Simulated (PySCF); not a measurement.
# C₅H₁₁N: NMR shifts, electronic excitations and K edges in gas and solvents

Aim: compute the NMR shifts, electronic excitations and K edges of C₅H₁₁N (`NC1CCCC1`), and see what a dielectric continuum does where one was used.

The runs use PySCF 2.14.0, with density-fitted response routines of our own; the level of theory stands in each step. All values are computed, except where a source is named. Atoms count from 0, in the outputs and in this text.

**Measured values to compare with.**

Pretsch, Buehlmann, Badertscher, Structure Determination of Organic Compounds, 4th ed. (2009) reports, for a solution: ¹³C shift of C1 against TMS 53.4 ppm; ¹³C shift of C2, C5 against TMS 36.4 ppm; ¹³C shift of C3, C4 against TMS 24 ppm.

The results are compared with them further down.

### 1 The molecule as given

17 atoms, charge 0, multiplicity 1; geometry from: GFN2-xTB. The atoms were then displaced at random by about 0.01 Å, so the start is not that level's minimum.

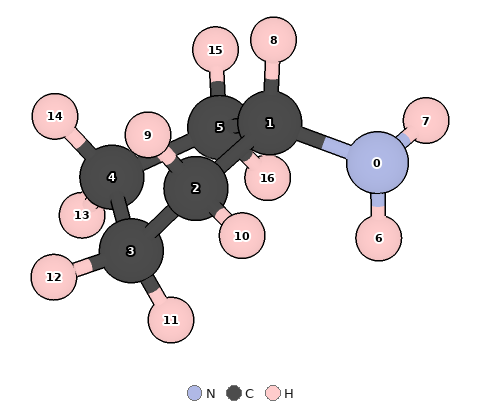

The starting geometry (nitrogen light blue, carbon dark grey, hydrogen pink), atoms numbered; sticks join atoms by distance.

### 2 Geometry optimisation at PBE0-D3(BJ)/def2-SVP

The job: settings as JSON, then the geometry in Å.

```
{"job": {"xc": "PBE0", "basis": "def2-SVP", "d3": "d3bj", "grid": 1, "shake": 0.01, "kind": "geom"}, "charge": 0, "multiplicity": 1}
N      2.117820    -0.168440    -0.354060
C      0.909540    -0.116330     0.483180
C     -0.044320    -1.280670     0.110710
C     -1.183880    -0.632850    -0.588640
C     -1.388430     0.675980     0.154550
C      0.047240     1.174560     0.342730
H      1.841040    -0.039660    -1.332220
H      2.738060     0.626010    -0.128100
H      1.270620    -0.213970     1.533550
H     -0.361290    -1.787400     1.034590
H      0.487420    -2.005940    -0.495150
H     -0.972040    -0.437250    -1.625400
H     -2.137740    -1.248290    -0.558370
H     -2.020730     1.403050    -0.366270
H     -1.846560     0.485240     1.138660
H      0.157610     1.848820     1.208920
H      0.369130     1.728960    -0.548470
```

Launch:

```console
$ OMP_NUM_THREADS=1 python probes_run.py task.json out
```

The driver reads the jobs from task.json and runs them one after another.

Log:

```text
step   0  E = -251.42925393  max force = 0.049110
step   1  E = -251.43250724  max force = 0.005002
step   2  E = -251.43290669  max force = 0.001792
step   3  E = -251.43297069  max force = 0.000592
step   4  E = -251.43298826  max force = 0.000363
step   5  E = -251.43300721  max force = 0.000599
step   6  E = -251.43301462  max force = 0.000559
step   7  E = -251.43301646  max force = 0.000194
optimisation converged
```

It took 71 s on 1 thread of Intel Xeon Platinum 8259CL at 2.50GHz, shared host; peak memory 0.58 GiB.

Step by step:

| step | energy from step 0 (eV) | largest force component (eV/Å) |
| --- | --- | --- |
| 0 | 0.0000 | 2.5253 |
| 1 | -0.0885 | 0.2572 |
| 2 | -0.0994 | 0.0921 |
| 3 | -0.1011 | 0.0304 |
| 4 | -0.1016 | 0.0187 |
| 5 | -0.1021 | 0.0308 |
| 6 | -0.1023 | 0.0287 |
| 7 | -0.1024 | 0.0100 |

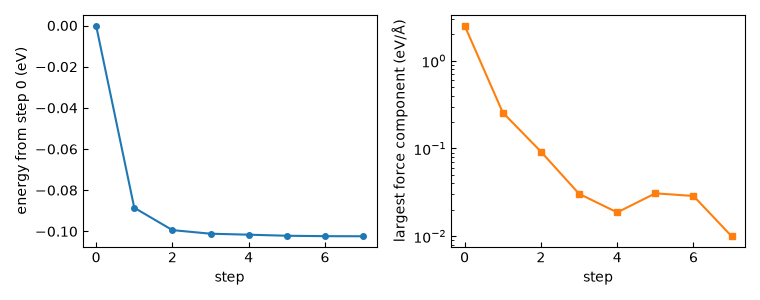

Energy and force, step by step.

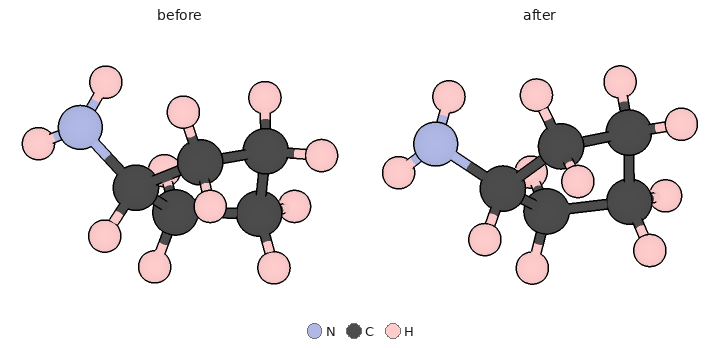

Before and after, at one scale.

Close pairs (by a distance rule), those that changed most:

```
  bond  before (Å)  after (Å)  change (Å)
 C2–C3       1.486      1.529      +0.043
C3–H12       1.136      1.101      -0.035
C3–H11       1.076      1.104      +0.028
 N0–C1       1.471      1.453      -0.018
C2–H10       1.084      1.100      +0.016
 N0–H7       1.033      1.019      -0.014
 C1–H8       1.115      1.102      -0.012
 C3–C4       1.519      1.527      +0.008
```

The end geometry stands in the next job.

```
                         at the end point                value
  point group (found at 0.08 Å tolerance)                   C1
rotational constants (GHz, main isotopes)  5.935, 3.124, 2.401
                        dipole moment (D)                 1.24
```

### 3 Nuclear shieldings: PBE0/pcSseg-1 in chloroform

The job: settings as JSON, then the geometry in Å.

```
{"job": {"kind": "nmr", "xc": "PBE0", "basis": "pcSseg-1", "solvent": "chloroform", "pop": true}, "charge": 0, "multiplicity": 1}
N      2.179943     0.012459     0.036541
C      0.842130    -0.107082     0.590370
C      0.059815    -1.275585    -0.060394
C     -1.106275    -0.637169    -0.815971
C     -1.456043     0.570531     0.049783
C     -0.082911     1.127932     0.414289
H      2.120521     0.239920    -0.956388
H      2.669557     0.793469     0.470708
H      0.969826    -0.315142     1.665502
H     -0.330866    -1.945165     0.722048
H      0.725769    -1.882580    -0.691079
H     -0.776911    -0.291991    -1.812042
H     -1.949964    -1.325036    -0.978357
H     -2.108680     1.302636    -0.450484
H     -1.984038     0.233328     0.959064
H     -0.094072     1.785817     1.297313
H      0.304851     1.729258    -0.427083
```

Level: GIAO PBE0/pcSseg-1 NMR shielding, non-relativistic, IEF-PCM chloroform.

Log:

```text
coarse grid: 13312 points
cycle   1  E = -251.4891100882  dE =  5.631e-01  |g| = 4.311e-01  |ddm| = 3.476e+00
cycle   2  E = -251.4766338986  dE =  1.248e-02  |g| = 5.042e-01  |ddm| = 8.234e-01
cycle   3  E = -251.5372969938  dE = -6.066e-02  |g| = 3.312e-02  |ddm| = 4.420e-01
cycle   4  E = -251.5375008560  dE = -2.039e-04  |g| = 8.981e-03  |ddm| = 3.576e-02
cycle   5  E = -251.5375146488  dE = -1.379e-05  |g| = 4.639e-03  |ddm| = 1.109e-02
cycle   6  E = -251.5375196121  dE = -4.963e-06  |g| = 3.873e-04  |ddm| = 3.618e-03
final grid: 126128 points
cycle   7  E = -251.5713769595  dE = -3.391e-05  |g| = 8.312e-03  |ddm| = 2.625e-02
cycle   8  E = -251.5713682936  dE =  8.666e-06  |g| = 1.035e-02  |ddm| = 1.610e-02
cycle   9  E = -251.5713944334  dE = -2.614e-05  |g| = 2.687e-04  |ddm| = 8.773e-03
cycle  10  E = -251.5713944467  dE = -1.337e-08  |g| = 1.003e-04  |ddm| = 3.313e-04
cycle  11  E = -251.5713944485  dE = -1.759e-09  |g| = 4.445e-05  |ddm| = 9.828e-05
cycle  12  E = -251.5713944489  dE = -4.135e-10  |g| = 5.026e-06  |ddm| = 3.346e-05
converged SCF energy = -251.5713944489

GIAO shielding tensors (ppm)
atom      isotropic    diamagn.    paramagn.     s11        s22        s33       span
  0 N      207.418     315.812    -108.394    182.674    201.363    238.217     55.542
  1 C      130.543     245.008    -114.464    103.333    137.295    151.002     47.669
  2 C      147.430     246.315     -98.885    116.568    156.139    169.584     53.016
  3 C      156.284     247.303     -91.020    136.221    160.925    171.704     35.482
  4 C      153.789     247.779     -93.989    128.429    162.349    170.590     42.161
  5 C      140.044     248.286    -108.242    109.989    142.772    167.371     57.382
  6 H       31.002      32.113      -1.111     24.867     30.146     37.992     13.125
  7 H       30.494      30.672      -0.179     23.664     27.533     40.284     16.620
  8 H       28.158      30.839      -2.681     24.889     26.547     33.038      8.149
  9 H       29.377      30.121      -0.744     24.604     27.749     35.780     11.176
 10 H       29.936      30.063      -0.126     25.832     28.487     35.491      9.659
 11 H       29.865      30.488      -0.623     26.020     27.602     35.972      9.953
 12 H       29.752      29.281       0.471     25.182     26.863     37.212     12.030
 13 H       29.572      29.411       0.161     24.960     26.705     37.053     12.093
 14 H       30.036      30.320      -0.284     25.724     27.562     36.821     11.097
 15 H       29.127      30.476      -1.349     25.560     27.441     34.379      8.819
 16 H       30.467      31.590      -1.123     26.453     29.626     35.323      8.870
```

It took 25 s on 1 thread of Intel Xeon Platinum 8259CL at 2.50GHz, shared host; peak memory 0.82 GiB.

The references, computed at this level on geometries of the same kind, shield at (ppm): ¹H TMS 31.25, ¹³C TMS 185.2, ¹⁵N NH3 267.8. Their shielding less the atom's gives the shift. The references are single molecules in the same continuum, so shifts against H2O, NH3, PH3, H3PO4 or CFCl3 are not on the usual liquid scales and can be off by tens of ppm. Atoms listed in one row are averaged.

```csv
atoms,environment,σ (ppm),δ (ppm),measured
C1,sp3 CH bonded to N,130.5,54.6,53.4
"C2, C5",sp3 CH2 in a ring,143.7,41.4,36.4
"C3, C4",sp3 CH2 in a ring,155.0,30.1,24.0
H8,hydrogen on an sp3 CH bonded to N,28.16,3.09,–
"H9, H15",hydrogen on an sp3 CH2 in a ring,29.25,1.99,–
"H11, H13",hydrogen on an sp3 CH2 in a ring,29.72,1.53,–
"H12, H14",hydrogen on an sp3 CH2 in a ring,29.89,1.35,–
"H10, H16",hydrogen on an sp3 CH2 in a ring,30.20,1.05,–
"H6, H7",hydrogen on an amine nitrogen,30.75,0.50,–
N0,amine nitrogen,207.4,60.4,–
```

Measured values: solution, not stated per compound (mostly CDCl3 or CCl4); Pretsch, Buehlmann, Badertscher, Structure Determination of Organic Compounds, 4th ed. (2009), against TMS.

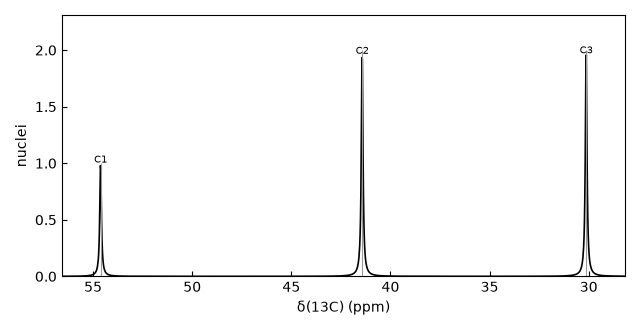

¹³C lines at the computed shifts, without couplings. Lines are broadened to a width of 0.10 ppm (Lorentzian).

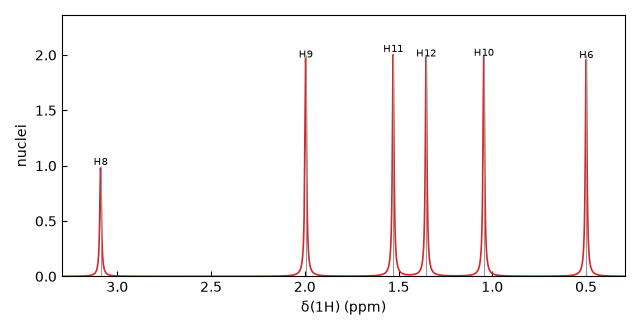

¹H lines at the computed shifts, without couplings. Lines are broadened to a width of 0.01 ppm (Lorentzian).

The run also stored atomic charges by several schemes (e):

```csv
atoms,Mulliken,IAO,Hirshfeld,ESP fit
N0,-0.45,-0.59,-0.25,-1.09
C1,-0.12,-0.01,0.02,0.44
"C2, C5",-0.19,-0.28,-0.08,-0.22
"C3, C4",-0.24,-0.26,-0.07,-0.05
```

ESP fit charges:

N0 -1.09; C1 0.44; C2 -0.20; C3 -0.06; C4 -0.04; C5 -0.25; H6 0.40; H7 0.38; H8 0.02; H9 0.05; H10 0.07; H11 0.05; H12 0.03; H13 0.03; H14 0.03; H15 0.05; H16 0.07

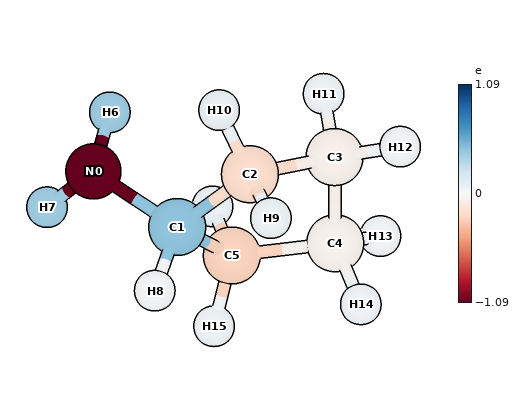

ESP fit charges, as colours on the atoms.

Mayer bond orders: N0–C1 1.02, C1–C2 0.99, C2–C3 1.03, C3–C4 1.02, C4–C5 1.04, C5–C1 0.98.

Ring of atoms C1, C2, C3, C4, C5: NICS(0) -5.0, NICS(1) -3.8, NICS(1)zz -3.3 ppm (means of both faces).

### 4 Nuclear shieldings: PBE0/pcSseg-1 in cyclohexane

The job, as its differences from that of step 3:

```diff
@@ -1,2 +1,2 @@
-{"job": {"kind": "nmr", "xc": "PBE0", "basis": "pcSseg-1", "solvent": "chloroform", "pop": true}, "charge": 0, "multiplicity": 1}
+{"job": {"kind": "nmr", "xc": "PBE0", "basis": "pcSseg-1", "solvent": "cyclohexane", "pop": false}, "charge": 0, "multiplicity": 1}
 N      2.179943     0.012459     0.036541
```

Method: GIAO PBE0/pcSseg-1 NMR shielding, non-relativistic, IEF-PCM cyclohexane.

Log:

```text
coarse grid: 13312 points
cycle   1  E = -251.4858797534  dE =  5.662e-01  |g| = 4.357e-01  |ddm| = 3.476e+00
cycle   2  E = -251.4721440004  dE =  1.374e-02  |g| = 5.137e-01  |ddm| = 8.434e-01
cycle   3  E = -251.5350973190  dE = -6.295e-02  |g| = 3.525e-02  |ddm| = 4.574e-01
cycle   4  E = -251.5353282589  dE = -2.309e-04  |g| = 1.001e-02  |ddm| = 4.009e-02
cycle   5  E = -251.5353460142  dE = -1.776e-05  |g| = 4.903e-03  |ddm| = 1.257e-02
cycle   6  E = -251.5353515482  dE = -5.534e-06  |g| = 4.625e-04  |ddm| = 3.924e-03
final grid: 126128 points
cycle   7  E = -251.5692216530  dE = -3.374e-05  |g| = 8.349e-03  |ddm| = 2.632e-02
cycle   8  E = -251.5692123645  dE =  9.289e-06  |g| = 1.050e-02  |ddm| = 1.632e-02
cycle   9  E = -251.5692392278  dE = -2.686e-05  |g| = 2.917e-04  |ddm| = 8.989e-03
cycle  10  E = -251.5692392432  dE = -1.546e-08  |g| = 1.141e-04  |ddm| = 3.729e-04
cycle  11  E = -251.5692392456  dE = -2.398e-09  |g| = 4.537e-05  |ddm| = 1.090e-04
cycle  12  E = -251.5692392460  dE = -4.290e-10  |g| = 5.707e-06  |ddm| = 3.500e-05
converged SCF energy = -251.5692392460

GIAO shielding tensors (ppm)
atom      isotropic    diamagn.    paramagn.     s11        s22        s33       span
  0 N      205.437     315.133    -109.696    181.561    198.368    236.383     54.822
  1 C      130.457     245.050    -114.593    103.262    137.178    150.931     47.669
  2 C      147.413     246.125     -98.712    116.760    156.065    169.415     52.655
  3 C      156.082     247.288     -91.206    136.223    160.587    171.436     35.213
  4 C      153.634     247.680     -94.046    128.369    162.083    170.451     42.083
  5 C      139.461     248.361    -108.900    109.001    142.325    167.058     58.056
  6 H       31.154      32.101      -0.948     25.064     30.380     38.017     12.953
  7 H       30.599      30.687      -0.088     23.823     27.740     40.234     16.410
  8 H       28.166      30.815      -2.649     24.923     26.538     33.037      8.114
  9 H       29.391      30.101      -0.710     24.603     27.774     35.796     11.194
 10 H       29.875      29.965      -0.090     25.763     28.406     35.457      9.693
 11 H       29.903      30.514      -0.611     26.069     27.647     35.993      9.925
 12 H       29.754      29.288       0.466     25.204     26.864     37.196     11.992
 13 H       29.583      29.415       0.168     24.982     26.722     37.046     12.064
 14 H       30.053      30.315      -0.262     25.741     27.587     36.830     11.089
 15 H       29.135      30.515      -1.380     25.627     27.455     34.323      8.697
 16 H       30.538      31.649      -1.111     26.549     29.707     35.358      8.809
```

It took 22 s on 1 thread of Intel Xeon Platinum 8259CL at 2.50GHz, shared host; peak memory 0.9 GiB.

This run: δ C1 54.4, C2 41.4, C3 30.0, N0 61.4, H8 3.09, H9 1.99 ppm (means over like atoms).

### 5 Nuclear shieldings: WP04/pcSseg-1 in chloroform

The job, as its differences from that of step 4:

```diff
@@ -1,2 +1,2 @@
-{"job": {"kind": "nmr", "xc": "PBE0", "basis": "pcSseg-1", "solvent": "cyclohexane", "pop": false}, "charge": 0, "multiplicity": 1}
+{"job": {"kind": "nmr", "xc": "WP04", "basis": "pcSseg-1", "solvent": "chloroform", "pop": false}, "charge": 0, "multiplicity": 1}
 N      2.179943     0.012459     0.036541
```

Method: GIAO WP04/pcSseg-1 NMR shielding, non-relativistic, IEF-PCM chloroform.

Log:

```text
coarse grid: 13312 points
cycle   1  E = -258.1286217144  dE =  4.357e-01  |g| = 7.432e-01  |ddm| = 3.601e+00
cycle   2  E = -258.0241096672  dE =  1.045e-01  |g| = 9.923e-01  |ddm| = 1.452e+00
cycle   3  E = -258.2646192883  dE = -2.405e-01  |g| = 5.620e-02  |ddm| = 8.963e-01
cycle   4  E = -258.2652263045  dE = -6.070e-04  |g| = 1.625e-02  |ddm| = 6.335e-02
cycle   5  E = -258.2652681260  dE = -4.182e-05  |g| = 9.334e-03  |ddm| = 1.846e-02
cycle   6  E = -258.2652882073  dE = -2.008e-05  |g| = 9.606e-04  |ddm| = 7.356e-03
cycle   7  E = -258.2652883618  dE = -1.545e-07  |g| = 4.316e-04  |ddm| = 9.790e-04
final grid: 126128 points
cycle   8  E = -258.3181403573  dE = -6.593e-05  |g| = 8.481e-03  |ddm| = 3.074e-02
cycle   9  E = -258.3181256908  dE =  1.467e-05  |g| = 1.158e-02  |ddm| = 1.640e-02
cycle  10  E = -258.3181583582  dE = -3.267e-05  |g| = 3.135e-04  |ddm| = 9.479e-03
cycle  11  E = -258.3181583768  dE = -1.858e-08  |g| = 1.122e-04  |ddm| = 4.005e-04
cycle  12  E = -258.3181583787  dE = -1.954e-09  |g| = 6.542e-05  |ddm| = 1.327e-04
cycle  13  E = -258.3181583797  dE = -9.790e-10  |g| = 6.539e-06  |ddm| = 5.153e-05
converged SCF energy = -258.3181583797

GIAO shielding tensors (ppm)
atom      isotropic    diamagn.    paramagn.     s11        s22        s33       span
  0 N      193.788     317.243    -123.455    169.645    188.702    223.016     53.371
  1 C      115.057     247.827    -132.771     87.707    122.571    134.891     47.184
  2 C      134.096     249.079    -114.983    104.560    141.320    156.408     51.848
  3 C      141.963     249.589    -107.626    121.547    147.426    156.917     35.370
  4 C      140.035     250.023    -109.988    115.295    149.233    155.578     40.283
  5 C      127.495     250.880    -123.385     98.973    128.917    154.593     55.620
  6 H       31.091      33.130      -2.039     25.207     30.367     37.699     12.492
  7 H       30.683      30.822      -0.139     24.307     27.956     39.786     15.479
  8 H       28.636      31.660      -3.024     25.630     27.329     32.950      7.320
  9 H       29.792      30.947      -1.155     25.492     28.300     35.583     10.091
 10 H       30.234      30.827      -0.593     26.414     29.028     35.259      8.845
 11 H       30.218      31.850      -1.632     26.847     28.076     35.731      8.884
 12 H       30.127      29.425       0.701     26.051     27.447     36.882     10.831
 13 H       29.987      29.715       0.272     25.883     27.318     36.760     10.877
 14 H       30.376      31.180      -0.804     26.589     28.035     36.504      9.915
 15 H       29.594      31.038      -1.444     26.299     28.046     34.438      8.139
 16 H       30.678      33.015      -2.338     26.990     29.999     35.044      8.054
```

Wall time 23 s (1 thread of Intel Xeon Platinum 8259CL at 2.50GHz, shared host); peak memory 0.88 GiB.

In short: δ C1 58.1, C2 42.3, C3 32.1, N0 55.8, H8 2.91, H9 1.85 ppm (means over like atoms).

### 6 NMR shieldings: wB97X-D/pcSseg-1 in chloroform

The job, as its differences from that of step 5:

```diff
@@ -1,2 +1,2 @@
-{"job": {"kind": "nmr", "xc": "WP04", "basis": "pcSseg-1", "solvent": "chloroform", "pop": false}, "charge": 0, "multiplicity": 1}
+{"job": {"kind": "nmr", "xc": "wB97X-D", "basis": "pcSseg-1", "solvent": "chloroform", "pop": false}, "charge": 0, "multiplicity": 1}
 N      2.179943     0.012459     0.036541
```

Level: GIAO wB97X-D/pcSseg-1 NMR shielding, non-relativistic, IEF-PCM chloroform.

Log:

```text
coarse grid: 13312 points
cycle   1  E = -251.7240255520  dE =  8.221e-01  |g| = 3.411e-01  |ddm| = 3.466e+00
cycle   2  E = -251.7401552557  dE = -1.613e-02  |g| = 2.656e-01  |ddm| = 4.809e-01
cycle   3  E = -251.7544487480  dE = -1.429e-02  |g| = 3.414e-02  |ddm| = 1.838e-01
cycle   4  E = -251.7547106940  dE = -2.619e-04  |g| = 1.110e-02  |ddm| = 3.830e-02
cycle   5  E = -251.7547381194  dE = -2.743e-05  |g| = 4.260e-03  |ddm| = 1.321e-02
cycle   6  E = -251.7547426936  dE = -4.574e-06  |g| = 5.418e-04  |ddm| = 4.511e-03
final grid: 126128 points
cycle   7  E = -251.7938994485  dE = -2.498e-04  |g| = 5.206e-03  |ddm| = 4.622e-02
cycle   8  E = -251.7939042405  dE = -4.792e-06  |g| = 4.195e-03  |ddm| = 1.114e-02
cycle   9  E = -251.7939079408  dE = -3.700e-06  |g| = 4.737e-04  |ddm| = 2.992e-03
cycle  10  E = -251.7939080453  dE = -1.045e-07  |g| = 1.823e-04  |ddm| = 1.436e-03
cycle  11  E = -251.7939080542  dE = -8.820e-09  |g| = 6.882e-05  |ddm| = 2.582e-04
cycle  12  E = -251.7939080560  dE = -1.883e-09  |g| = 1.393e-05  |ddm| = 1.533e-04
cycle  13  E = -251.7939080562  dE = -1.436e-10  |g| = 4.198e-06  |ddm| = 4.901e-05
converged SCF energy = -251.7939080562

GIAO shielding tensors (ppm)
atom      isotropic    diamagn.    paramagn.     s11        s22        s33       span
  0 N      208.873     316.449    -107.576    183.912    204.404    238.303     54.391
  1 C      131.217     245.116    -113.899    104.000    138.043    151.609     47.608
  2 C      147.736     246.548     -98.813    116.749    156.567    169.892     53.143
  3 C      156.777     247.415     -90.638    136.805    161.550    171.975     35.171
  4 C      154.393     247.843     -93.449    129.423    162.834    170.922     41.499
  5 C      140.656     248.511    -107.855    111.041    143.142    167.785     56.743
  6 H       31.100      32.351      -1.252     24.918     30.268     38.113     13.195
  7 H       30.621      30.744      -0.123     23.793     27.646     40.424     16.630
  8 H       28.336      30.969      -2.633     25.043     26.755     33.208      8.165
  9 H       29.525      30.309      -0.784     24.798     27.887     35.889     11.092
 10 H       30.057      30.223      -0.166     25.927     28.607     35.637      9.710
 11 H       30.018      30.733      -0.715     26.208     27.735     36.110      9.902
 12 H       29.899      29.350       0.549     25.338     26.992     37.367     12.028
 13 H       29.747      29.504       0.242     25.171     26.852     37.217     12.046
 14 H       30.188      30.501      -0.313     25.928     27.678     36.959     11.031
 15 H       29.280      30.557      -1.277     25.641     27.587     34.611      8.970
 16 H       30.573      31.855      -1.282     26.560     29.723     35.437      8.878
```

It took 29 s on 1 thread of Intel Xeon Platinum 8259CL at 2.50GHz, shared host; peak memory 0.92 GiB.

Key values: δ C1 54.1, C2 41.1, C3 29.7, N0 57.3, H8 3.03, H9 1.96 ppm (means over like atoms).

[end of part 1 of 2]
